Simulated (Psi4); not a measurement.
**SVWN5/cc-pVTZ run of SiS (SMILES [Si-]#[S+])**

What is the vertical ionisation energy of SiS at SVWN5/cc-pVTZ? 

The calculation is run with Psi4 1.11.

**Measured values to compare with.**

From NIST CCCBDB, for the gas: dipole moment 1.73 D.

The results are compared with them further down.

## Step 1: The system as given

The species is SiS (2 atoms), meant as a singlet with charge 0. SMILES: `[Si-]#[S+]`. Geometry: the measured bond length.

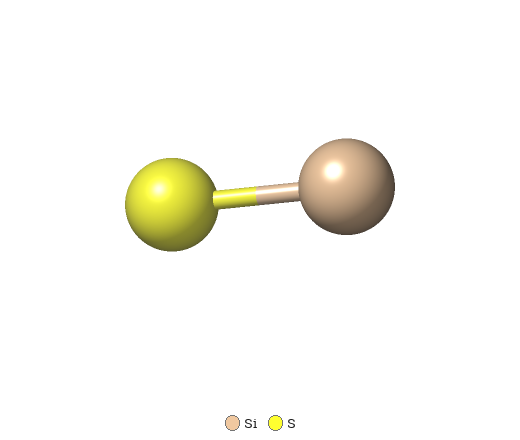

Viewed from a chosen angle; silicon light orange, sulfur yellow.

## Step 2: A single-point energy at SVWN5/cc-pVTZ

File ssi.dat:

```
memory 1600 MB

molecule geom {
  0 1
  Si     0.000000     0.000000     0.000000
  S      0.000000     0.000000     1.929321
  symmetry c1
  no_reorient
  no_com
}

set basis cc-pVTZ
set reference rks
set puream true
set e_convergence 1e-09
set d_convergence 1e-08
set scf_type pk
set dft_radial_points 99
set dft_spherical_points 590

result, w = energy("scf", dft_functional={"name": "SVWN5", "x_functionals": {"LDA_X": {}}, "c_functionals": {"LDA_C_VWN": {}}}, return_wfn=True)
oeprop(w, "MAYER_INDICES", "DIPOLE", "WIBERG_LOWDIN_INDICES")
print_variables()
```

The run is started by

```console
psi4 -i ssi.dat -o ssi.out -n 1
```

ssi.out, cut to the lines that bear on the results:

```text
[...]
  Running in c1 symmetry.
[...]
  Nuclear repulsion =   61.439073741528752
[...]
  Multiplicity = 1
[...]
  Nalpha       = 15
  Nbeta        = 15
[...]
    Number of basis functions: 68
[...]
   @RKS iter   1:  -685.07107797882088   -1.42206e-01   7.72141e-03 DIIS/ADIIS
[...]
   @RKS iter  11:  -685.21148116685902   -1.05729e-11   2.72493e-09 DIIS
[...]
    Orbital Energies [Eh]
    ---------------------
    Doubly Occupied:
       1A    -87.742220     2A    -65.188280     3A     -7.642988
       4A     -5.696187     5A     -5.696187     6A     -5.694796
       7A     -5.069155     8A     -3.512678     9A     -3.512678
      10A     -3.505760    11A     -0.652910    12A     -0.401993
      13A     -0.269468    14A     -0.269468    15A     -0.257668
[...]
  @RKS Final Energy:  -685.21148116685902
   => Energetics <=
    Nuclear Repulsion Energy =             61.4390737415287518
    One-Electron Energy =               -1073.2457518008518491
    Two-Electron Energy =                 370.5587064528820065
    DFT Exchange-Correlation Energy =     -43.9635095604179256
    Empirical Dispersion Energy =           0.0000000000000000
    VV10 Nonlocal Energy =                  0.0000000000000000
    Total Energy =                       -685.2114811668590164
[...]
 Multipole Moments:
 ------------------------------------------------------------------------------------
     Multipole            Electronic (a.u.)      Nuclear  (a.u.)        Total (a.u.)
 ------------------------------------------------------------------------------------
 L = 1.  Multiply by 2.5417464519 to convert [e a0] to [Debye]
 Dipole X            :          0.0000000            0.0000000            0.0000000
 Dipole Y            :          0.0000000            0.0000000            0.0000000
 Dipole Z            :        -58.9386185           58.3342128           -0.6044058
 Magnitude           :                                                    0.6044058
[...]
```

Wall time 11 s (1 thread of Intel Xeon Platinum 8259CL at 2.50GHz (Skylake/Cascade Lake), shared host); peak memory 0.49 GiB.

## Step 3: The doublet cation: energy and gradient at USVWN5/cc-pVTZ

File input.inp:

```
memory 1600 mb

molecule m {
  1 2
  Si     0.00000000     0.00000000     0.00000000
  S      0.00000000     0.00000000     3.64588830
  units au
  symmetry c1
  no_reorient
  no_com
}

set globals {
  basis                cc-pVTZ
  reference            uks
  puream               true
  e_convergence        1e-09
  d_convergence        1e-08
  scf_type             pk
  dft_radial_points    99
  dft_spherical_points 590
  maxiter              100
}

result, w = gradient("scf", dft_functional={"name": "SVWN5", "x_functionals": {"LDA_X": {}}, "c_functionals": {"LDA_C_VWN": {}}}, return_wfn=True)
oeprop(w, "QUADRUPOLE", "MULLIKEN_CHARGES", "MAYER_INDICES", title="SCF")
print_variables()
```

The run is started by

```console
psi4 -i input.inp -o input.out -n 1
```

input.out, cut to the lines that bear on the results:

```text
[...]
  Running in c1 symmetry.
[...]
  Nuclear repulsion =   61.439073709416711
[...]
  Multiplicity = 2
[...]
  Nalpha       = 15
  Nbeta        = 14
[...]
    Number of basis functions: 68
[...]
   @UKS iter   1:  -684.72329432358822    2.05578e-01   6.41475e-03 DIIS/ADIIS
[...]
   @UKS iter  12:  -684.82669639142466   -9.32232e-12   7.38775e-09 DIIS
[...]
   @S^2 Observed:                7.531012859E-01
[...]
  @UKS Final Energy:  -684.82669639142466
   => Energetics <=
    Nuclear Repulsion Energy =             61.4390737094167108
    One-Electron Energy =               -1064.3605203072352197
    Two-Electron Energy =                 361.7625421552526745
    DFT Exchange-Correlation Energy =     -43.6677919488587563
    Empirical Dispersion Energy =           0.0000000000000000
    VV10 Nonlocal Energy =                  0.0000000000000000
    Total Energy =                       -684.8266963914246617
[...]
  -Total Gradient:
     Atom            X                  Y                   Z
    ------   -----------------  -----------------  -----------------
       1       -0.000000000000     0.000000000000    -0.004383429694
       2       -0.000000000000     0.000000000000     0.004382976502
[...]
 Multipole Moments:
 ------------------------------------------------------------------------------------
     Multipole            Electronic (a.u.)      Nuclear  (a.u.)        Total (a.u.)
 ------------------------------------------------------------------------------------
 L = 1.  Multiply by 2.5417464519 to convert [e a0] to [Debye]
 Dipole X            :         -0.0000000            0.0000000           -0.0000000
 Dipole Y            :         -0.0000000            0.0000000           -0.0000000
 Dipole Z            :        -57.7152951           58.3342128            0.6189177
 Magnitude           :                                                    0.6189177
 L = 2.  Multiply by 1.3450342976 to convert [e a0^2] to [Debye ang]
 Quadrupole XX       :        -15.8827726            0.0000000          -15.8827726
 Quadrupole XY       :          0.0000000            0.0000000            0.0000000
[...]
```

Run time: 33 s. Hardware: 1 thread of Intel Xeon Platinum 8259CL at 2.50GHz (Skylake/Cascade Lake), shared host; peak memory 0.49 GiB.

## Step 4: Summary of results

At SVWN5/cc-pVTZ:

| quantity | value |
| --- | --- |
| singlet SiS: total energy | -685.21148 Eh |
| singlet SiS: dipole moment | 1.54 D |
| singlet SiS: HOMO energy | -7.01 eV |
| singlet SiS: LUMO energy | -3.23 eV |
| singlet SiS: HOMO–LUMO gap | 3.78 eV |
| doublet cation: total energy | -684.82670 Eh |
| doublet cation: HOMO energy (highest over α and β) | -14.21 eV |
| doublet cation: LUMO energy (lowest over α and β) | -13.95 eV |
| doublet cation: ⟨S²⟩ | 0.753 |
| doublet cation: largest force on an atom | 0.225 eV/Å |
| vertical ionisation energy (to the doublet cation) | 10.471 eV |

**Reading.** Removing an electron at fixed nuclei costs 10.47 eV (241 kcal/mol). −ε(HOMO) before ionisation, 7.01 eV, is 3.46 eV below this ionisation energy. At SVWN5/cc-pVTZ: The measured dipole moment is 1.73 D (NIST CCCBDB); the computed value is 0.19 D (11 %) too low.
